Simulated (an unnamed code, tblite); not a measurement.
**The cluster CrO₃+: spin-state energies by level**

Is the doublet the ground state of the cluster CrO₃+? Other spin states are computed and compared level by level.

Computed with the unnamed code, Gaussian basis. Level: as each input shows.

Plan: quartet, relaxed (GFN1-xTB, GFN2-xTB, PBE0-D4/def2-TZVP, PBE-D4/def2-TZVP, r2SCAN-D4/def2-TZVP, LC-ωPBE/def2-TZVP, B3LYP-D4/def2-TZVP, r2SCANh-D4/def2-TZVP, CAM-B3LYP-D4/def2-TZVP, HF/def2-TZVP, HF/STO-3G, CCSD(T)/def2-TZVPP, MP2/def2-TZVP, RPA/def2-TZVP); sextet, relaxed (GFN1-xTB, GFN2-xTB, PBE0-D4/def2-TZVP, PBE-D4/def2-TZVP, r2SCAN-D4/def2-TZVP, LC-ωPBE/def2-TZVP, B3LYP-D4/def2-TZVP, r2SCANh-D4/def2-TZVP, CAM-B3LYP-D4/def2-TZVP, HF/def2-TZVP, HF/STO-3G, CCSD(T)/def2-TZVPP, MP2/def2-TZVP, RPA/def2-TZVP); the doublet's energies come from earlier runs.

1 further run of the same task is left out (for a known fault of the program). Runs told in other sessions of the task aren't counted.

## 1. The geometry

The doublet was relaxed beforehand with r2SCAN-D4/def2-TZVP. At that level it is the lowest of the isomers that a small search found.

4 atoms, charge 1, spin multiplicity 2.

Atoms are counted from 1 here; the program's logs count them from 0.

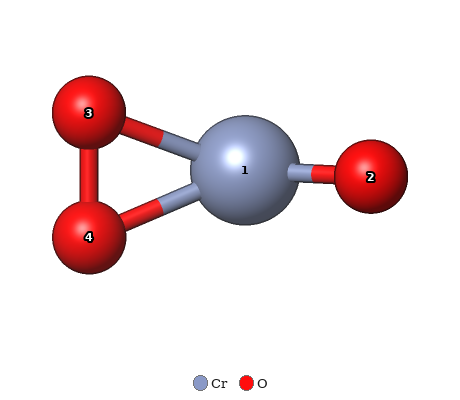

The structure; chromium light blue, oxygen red; atoms are numbered from 1 in the order of the file.

No spin-orbit coupling is included. The ion is computed in the gas phase, without counter-ions or solvent.

## 2. Relaxing the quartet

File in.yaml:

```yaml
crystal:
  periodic: [false, false, false]
  atoms:
    - {symbol: Cr, position_ang: [-0.610340, 0.096431, 0.270045]}
    - {symbol: O, position_ang: [-1.070646, 1.486199, -0.179018]}
    - {symbol: O, position_ang: [1.117913, -0.528657, 0.489922]}
    - {symbol: O, position_ang: [0.563083, -1.053983, -0.580959]}
basis:
  gaussian: {orbitals: def2-TZVP}
total_charge: 1
magnetization: {spin_polarized: true, initial_magnetization: 3}
hamiltonian: {xc: r2scan, dispersion: d4}
scf: {lower_state_search: "off"}
output: {orbitals: {seedname: orbitals}}
relax: {f_tol: 0.02, max_steps: 100}
```

Run with:

```sh
dft run in.yaml --threads 4 --pin off --events-out ev --progress --plain --max-ram 3916MiB
```

Log, cut to the lines that bear on the results:

```text
Functional definition: r2SCAN
  name "r2SCAN"
  cite "Furness, Kaplan, Ning, Perdew & Sun, J. Phys. Chem. Lett. 11, 8208 (2020) doi:10.1021/acs.jpclett.0c02405"
  cite "Furness, Kaplan, Ning, Perdew & Sun, J. Phys. Chem. Lett. 11, 9248 (2020) doi:10.1021/acs.jpclett.0c03077"
  parent r2scan
[...]
882 factors; their error is unknown
[...]
mean field -34550.85066327 eV, -1269.7203424674 hartree, gradient 3.9e-6 eV, S^2 3.852968; 0 other end points of the search recorded, 0 dependent functions left out
[...]
reference -34550.85067354 eV, -1269.7203428447 hartree; 25, 22 occupied and 113, 116 virtual orbitals, 882 factors
[...]
relax step   6: F+E_penalty+E_count = -34550.93144554 eV  Δ(F+E_penalty+E_count) = -3.948e-5 eV  max|allowed force component| = 5.752e-4 eV/Å  Δτ_max = 0.0025 Å  (29 SCF iters, accepted)
Total energy: -34550.93145622 eV, -1269.7233115536 hartree
Atom 0 at    -0.626449     0.131960     0.259625 Å, force    -0.000309     0.000407    -0.000472 eV/Å
Atom 1 at    -1.112969     1.516730    -0.170985 Å, force     0.000148    -0.000245     0.000407 eV/Å
Atom 2 at     1.143882    -0.563657     0.484893 Å, force     0.000265     0.000413     0.000368 eV/Å
Atom 3 at     0.595546    -1.085043    -0.573543 Å, force    -0.000104    -0.000575    -0.000304 eV/Å
Dipole moment:    -0.461762    -0.240010     0.357697 e Å
Checks for a lower state left out: stability, starts, cluster_reference, orbital_swaps, neighbouring_geometries, increment
```

Run time: 15 s. Hardware: 4 threads of Arm Neoverse V1, shared host.

Along the way:

```
step  energy from step 1 (eV)  largest force component (eV/Å)
   1                   0.0000                          1.6195
   2                  -0.0452                          0.8154
   3                  -0.0644                          0.0706
   4                  -0.0657                          0.0353
   5                  -0.0661                          0.0341
   6                  -0.0662                          0.0006
```

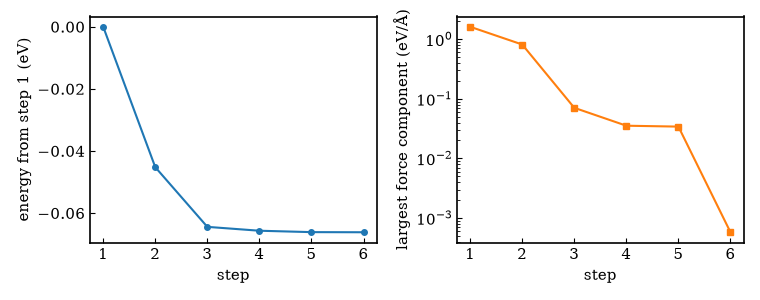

Energy and largest force along the relaxation.

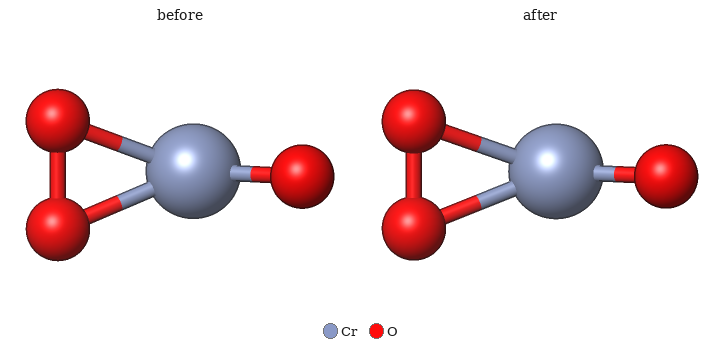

Before and after, at one scale.

Distances of close pairs at the start and the end, largest changes first:

```
  bond  before (Å)  after (Å)  change (Å)
Cr1–O4       1.851      1.915      +0.065
Cr1–O3       1.851      1.915      +0.064
 O3–O4       1.316      1.301      -0.014
Cr1–O2       1.531      1.530      -0.002
```

## 3. Quartet, first pass, PBE0-D4/def2-SVP

start.molden holds the orbitals of an earlier run on this state, given as this run's starting guess.

File in.yaml:

```yaml
crystal:
  periodic: [false, false, false]
  atoms:
    - {symbol: Cr, position_ang: [-0.626449, 0.131960, 0.259625]}
    - {symbol: O, position_ang: [-1.112969, 1.516730, -0.170985]}
    - {symbol: O, position_ang: [1.143882, -0.563657, 0.484893]}
    - {symbol: O, position_ang: [0.595546, -1.085043, -0.573543]}
basis:
  gaussian: {orbitals: def2-SVP, initial_orbitals: start.molden}
total_charge: 1
magnetization: {spin_polarized: true, initial_magnetization: 3}
hamiltonian: {xc: pbe0, dispersion: d4}
output: {orbitals: {seedname: orbitals}}
```

Same command.

Log, cut to the lines that bear on the results:

```text
Functional definition: PBE0
  name "PBE0"
  cite "Adamo & Barone, J. Chem. Phys. 110, 6158 (1999) doi:10.1063/1.478522"
  cite "Perdew, Burke & Ernzerhof, Phys. Rev. Lett. 77, 3865 (1996) doi:10.1103/PhysRevLett.77.3865"
  parent pbe
[...]
744 factors; integrals over basis functions are off by at most 7.2e-4 eV
[...]
mean field -34529.62330015 eV, -1268.9402512611 hartree, gradient 5.9e-5 eV, S^2 3.920805; 3 other end points of the search recorded, 0 dependent functions left out
reference -34529.62335950 eV, -1268.9402534421 hartree; 25, 22 occupied and 48, 51 virtual orbitals, 744 factors
Total energy: -34529.67891972 eV, -1268.9422952427 hartree
```

It took 2.1 s on 4 threads of Arm Neoverse V1, shared host.

From the report: HOMO -15.31 eV, LUMO -11.41 eV (over both spins); ⟨S²⟩ 3.921 (pure: 3.75). Doubts: spin contamination.

## 4. Quartet, GFN1-xTB

Tight binding, by tblite at 300 K electronic temperature and without a spin-polarisation term:

```python
tblite.interface.Calculator('GFN1-xTB', numbers, positions, charge=1, uhf=3).singlepoint()
```

Energy -409.5398 eV.

## 5. Quartet, GFN2-xTB

Tight binding, by tblite at 300 K electronic temperature and without a spin-polarisation term:

```python
tblite.interface.Calculator('GFN2-xTB', numbers, positions, charge=1, uhf=3).singlepoint()
```

Energy -366.6502 eV.

## 6. Quartet, PBE0-D4/def2-TZVP

in.yaml: that of step 3 with these lines changed.

```diff
@@ -8,3 +8,3 @@
 basis:
-  gaussian: {orbitals: def2-SVP, initial_orbitals: start.molden}
+  gaussian: {orbitals: def2-TZVP, initial_orbitals: start.molden}
 total_charge: 1
@@ -12,2 +12,3 @@
 hamiltonian: {xc: pbe0, dispersion: d4}
+scf: {omitted_lower_state_checks: [starts]}
 output: {orbitals: {seedname: orbitals}}
```

Same command.

Log, cut to the lines that bear on the results:

```text
Functional definition: PBE0
  name "PBE0"
  cite "Adamo & Barone, J. Chem. Phys. 110, 6158 (1999) doi:10.1063/1.478522"
  cite "Perdew, Burke & Ernzerhof, Phys. Rev. Lett. 77, 3865 (1996) doi:10.1103/PhysRevLett.77.3865"
  parent pbe
[...]
942 factors; their error is unknown
[...]
mean field -34541.35649971 eV, -1269.3714383919 hartree, gradient 7.8e-6 eV, S^2 3.894261; 0 other end points of the search recorded, 0 dependent functions left out
reference -34541.35652638 eV, -1269.3714393721 hartree; 25, 22 occupied and 113, 116 virtual orbitals, 942 factors
Total energy: -34541.41208660 eV, -1269.3734811727 hartree
Checks for a lower state left out: starts
```

Wall time 2.8 s (4 threads of Arm Neoverse V1, shared host).

HOMO -15.03 eV, LUMO -11.11 eV (over both spins); ⟨S²⟩ 3.894 (pure: 3.75).

## 7. Quartet, PBE-D4/def2-TZVP

in.yaml: that of step 6 with these lines changed.

```diff
@@ -11,3 +11,3 @@
 magnetization: {spin_polarized: true, initial_magnetization: 3}
-hamiltonian: {xc: pbe0, dispersion: d4}
+hamiltonian: {xc: pbe, dispersion: d4}
 scf: {omitted_lower_state_checks: [starts]}
```

The command is unchanged.

Log, cut to the lines that bear on the results:

```text
Functional definition: PBE
  name "PBE"
  cite "Perdew, Burke & Ernzerhof, Phys. Rev. Lett. 77, 3865 (1996) doi:10.1103/PhysRevLett.77.3865"
  parent pbe
[...]
882 factors; their error is unknown
[...]
mean field -34542.73022737 eV, -1269.4219219522 hartree, gradient 2.4e-5 eV, S^2 3.799187; 0 other end points of the search recorded, 0 dependent functions left out
reference -34542.73026440 eV, -1269.4219233133 hartree; 25, 22 occupied and 113, 116 virtual orbitals, 882 factors
Total energy: -34542.79704544 eV, -1269.4243774713 hartree
Checks for a lower state left out: starts
```

It took 1.8 s on 4 threads of Arm Neoverse V1, shared host.

From the report: HOMO -12.87 eV, LUMO -12.34 eV (over both spins); ⟨S²⟩ 3.799 (pure: 3.75).

## 8. Quartet, r2SCAN-D4/def2-TZVP

in.yaml: that of step 7 with these lines changed.

```diff
@@ -11,3 +11,3 @@
 magnetization: {spin_polarized: true, initial_magnetization: 3}
-hamiltonian: {xc: pbe, dispersion: d4}
+hamiltonian: {xc: r2scan, dispersion: d4}
 scf: {omitted_lower_state_checks: [starts]}
```

Same command.

Log, cut to the lines that bear on the results:

```text
Functional definition: r2SCAN
  name "r2SCAN"
  cite "Furness, Kaplan, Ning, Perdew & Sun, J. Phys. Chem. Lett. 11, 8208 (2020) doi:10.1021/acs.jpclett.0c02405"
  cite "Furness, Kaplan, Ning, Perdew & Sun, J. Phys. Chem. Lett. 11, 9248 (2020) doi:10.1021/acs.jpclett.0c03077"
  parent r2scan
[...]
882 factors; their error is unknown
[...]
mean field -34550.91692360 eV, -1269.7227774896 hartree, gradient 8.0e-6 eV, S^2 3.861534; 0 other end points of the search recorded, 0 dependent functions left out
reference -34550.91693428 eV, -1269.7227778822 hartree; 25, 22 occupied and 113, 116 virtual orbitals, 882 factors
Total energy: -34550.93145129 eV, -1269.7233113723 hartree
Checks for a lower state left out: starts
```

It took 4.2 s on 4 threads of Arm Neoverse V1, shared host.

Report: HOMO -13.39 eV, LUMO -12.01 eV (over both spins); ⟨S²⟩ 3.862 (pure: 3.75).

## 9. Quartet, LC-ωPBE/def2-TZVP

in.yaml: that of step 8 with these lines changed.

```diff
@@ -11,3 +11,3 @@
 magnetization: {spin_polarized: true, initial_magnetization: 3}
-hamiltonian: {xc: r2scan, dispersion: d4}
+hamiltonian: {xc: {name: LC-wPBE}}
 scf: {omitted_lower_state_checks: [starts]}
```

Same command.

Log, cut to the lines that bear on the results:

```text
Functional definition: LC-wPBE
  name "LC-wPBE"
  cite "Vydrov & Scuseria, J. Chem. Phys. 125, 234109 (2006) doi:10.1063/1.2409292"
  cite "Heyd & Scuseria, J. Chem. Phys. 120, 7274 (2004) doi:10.1063/1.1668634"
  cite "Ernzerhof & Perdew, J. Chem. Phys. 109, 3313 (1998) doi:10.1063/1.476928"
  cite "Perdew, Burke & Ernzerhof, Phys. Rev. Lett. 77, 3865 (1996) doi:10.1103/PhysRevLett.77.3865"
  parent pbe
[...]
882 factors; their error is unknown
242 factors; integrals over basis functions are off by at most 4.1e-5 eV
[...]
mean field -34544.54904811 eV, -1269.4887623816 hartree, gradient 2.3e-5 eV, S^2 3.857931; 0 other end points of the search recorded, 0 dependent functions left out
reference -34544.54904812 eV, -1269.4887623820 hartree; 25, 22 occupied and 113, 116 virtual orbitals, 882 factors
Total energy: -34544.54904812 eV, -1269.4887623820 hartree
Checks for a lower state left out: starts
```

Wall time 5.5 s (4 threads of Arm Neoverse V1, shared host).

Report: HOMO -17.74 eV, LUMO -8.63 eV (over both spins); ⟨S²⟩ 3.858 (pure: 3.75).

## 10. Quartet, B3LYP-D4/def2-TZVP

in.yaml: that of step 9 with these lines changed.

```diff
@@ -11,3 +11,3 @@
 magnetization: {spin_polarized: true, initial_magnetization: 3}
-hamiltonian: {xc: {name: LC-wPBE}}
+hamiltonian: {xc: {name: B3LYP}, dispersion: d4}
 scf: {omitted_lower_state_checks: [starts]}
```

The command is unchanged.

Log, cut to the lines that bear on the results:

```text
Functional definition: B3LYP
  name "B3LYP"
  cite "Stephens, Devlin, Chabalowski & Frisch, J. Phys. Chem. 98, 11623 (1994) doi:10.1021/j100096a001"
  cite "Becke, Phys. Rev. A 38, 3098 (1988) doi:10.1103/PhysRevA.38.3098"
  cite "Lee, Yang & Parr, Phys. Rev. B 37, 785 (1988) doi:10.1103/PhysRevB.37.785"
  cite "Vosko, Wilk & Nusair, Can. J. Phys. 58, 1200 (1980) doi:10.1139/p80-159"
[...]
939 factors; their error is unknown
[...]
mean field -34554.20473236 eV, -1269.8436022330 hartree, gradient 1.8e-5 eV, S^2 3.849292; 0 other end points of the search recorded, 0 dependent functions left out
reference -34554.20493974 eV, -1269.8436098541 hartree; 25, 22 occupied and 113, 116 virtual orbitals, 939 factors
Total energy: -34554.31464920 eV, -1269.8476416024 hartree
Checks for a lower state left out: starts
```

It took 2.9 s on 4 threads of Arm Neoverse V1, shared host.

HOMO -14.78 eV, LUMO -11.42 eV (over both spins); ⟨S²⟩ 3.849 (pure: 3.75).

## 11. Quartet, r2SCANh-D4/def2-TZVP

in.yaml: that of step 10 with these lines changed.

```diff
@@ -11,3 +11,3 @@
 magnetization: {spin_polarized: true, initial_magnetization: 3}
-hamiltonian: {xc: {name: B3LYP}, dispersion: d4}
+hamiltonian: {xc: {name: r2SCANh}, dispersion: d4}
 scf: {omitted_lower_state_checks: [starts]}
```

Same command.

Log, cut to the lines that bear on the results:

```text
Functional definition: r2SCANh
  name "r2SCANh"
  cite "Bursch, Neugebauer, Ehlert & Grimme, J. Chem. Phys. 156, 134105 (2022) doi:10.1063/5.0086040"
  cite "Furness, Kaplan, Ning, Perdew & Sun, J. Phys. Chem. Lett. 11, 8208 (2020) doi:10.1021/acs.jpclett.0c02405"
  cite "Furness, Kaplan, Ning, Perdew & Sun, J. Phys. Chem. Lett. 11, 9248 (2020) doi:10.1021/acs.jpclett.0c03077"
  parent r2scan
[...]
894 factors; their error is unknown
[...]
mean field -34549.61344343 eV, -1269.6748754770 hartree, gradient 5.2e-5 eV, S^2 3.904023; 0 other end points of the search recorded, 0 dependent functions left out
reference -34549.61345331 eV, -1269.6748758399 hartree; 25, 22 occupied and 113, 116 virtual orbitals, 894 factors
Total energy: -34549.62910613 eV, -1269.6754510707 hartree
Checks for a lower state left out: starts
```

Wall time 4.9 s (4 threads of Arm Neoverse V1, shared host).

From the report: HOMO -14.22 eV, LUMO -11.65 eV (over both spins); ⟨S²⟩ 3.904 (pure: 3.75). Doubts: spin contamination.

## 12. Quartet, CAM-B3LYP-D4/def2-TZVP

in.yaml: that of step 11 with these lines changed.

```diff
@@ -11,3 +11,3 @@
 magnetization: {spin_polarized: true, initial_magnetization: 3}
-hamiltonian: {xc: {name: r2SCANh}, dispersion: d4}
+hamiltonian: {xc: {name: CAM-B3LYP}, dispersion: d4}
 scf: {omitted_lower_state_checks: [starts]}
```

Same command.

Log, cut to the lines that bear on the results:

```text
Functional definition: CAM-B3LYP
  name "CAM-B3LYP"
  cite "Yanai, Tew & Handy, Chem. Phys. Lett. 393, 51 (2004) doi:10.1016/j.cplett.2004.06.011"
  cite "Iikura, Tsuneda, Yanai & Hirao, J. Chem. Phys. 115, 3540 (2001) doi:10.1063/1.1383587"
  cite "Becke, Phys. Rev. A 38, 3098 (1988) doi:10.1103/PhysRevA.38.3098"
  cite "Lee, Yang & Parr, Phys. Rev. B 37, 785 (1988) doi:10.1103/PhysRevB.37.785"
[...]
939 factors; their error is unknown
190 factors; integrals over basis functions are off by at most 2.5e-5 eV
[...]
mean field -34552.77050956 eV, -1269.7908955173 hartree, gradient 1.2e-5 eV, S^2 3.874956; 0 other end points of the search recorded, 0 dependent functions left out
reference -34552.77061087 eV, -1269.7908992402 hartree; 25, 22 occupied and 113, 116 virtual orbitals, 939 factors
Total energy: -34552.82707515 eV, -1269.7929742643 hartree
Checks for a lower state left out: starts
```

Wall time 3.4 s (4 threads of Arm Neoverse V1, shared host).

HOMO -16.57 eV, LUMO -10.03 eV (over both spins); ⟨S²⟩ 3.875 (pure: 3.75).

## 13. Quartet, HF/def2-TZVP

in.yaml: that of step 12 with these lines changed.

```diff
@@ -11,3 +11,3 @@
 magnetization: {spin_polarized: true, initial_magnetization: 3}
-hamiltonian: {xc: {name: CAM-B3LYP}, dispersion: d4}
+hamiltonian: {xc: hf}
 scf: {omitted_lower_state_checks: [starts]}
```

The command is unchanged.

Log, cut to the lines that bear on the results:

```text
Functional definition: HF
  name "HF"
  cite "Fock, Z. Phys. 61, 126 (1930) doi:10.1007/BF01340294"
  parent pbe
[...]
1118 factors; their error is unknown
[...]
mean field -34491.34873681 eV, -1267.5336870020 hartree, gradient 6.0e-6 eV, S^2 4.688510; 0 other end points of the search recorded, 0 dependent functions left out
reference -34491.34873681 eV, -1267.5336870020 hartree; 25, 22 occupied and 113, 116 virtual orbitals, 1118 factors
Total energy: -34491.34873681 eV, -1267.5336870020 hartree
Checks for a lower state left out: starts
```

Run time: 3.1 s. Hardware: 4 threads of Arm Neoverse V1, shared host.

HOMO -19.07 eV, LUMO -6.90 eV (over both spins); ⟨S²⟩ 4.689 (pure: 3.75). Doubts: spin contamination.

(Part 1 of 3 ends here.)
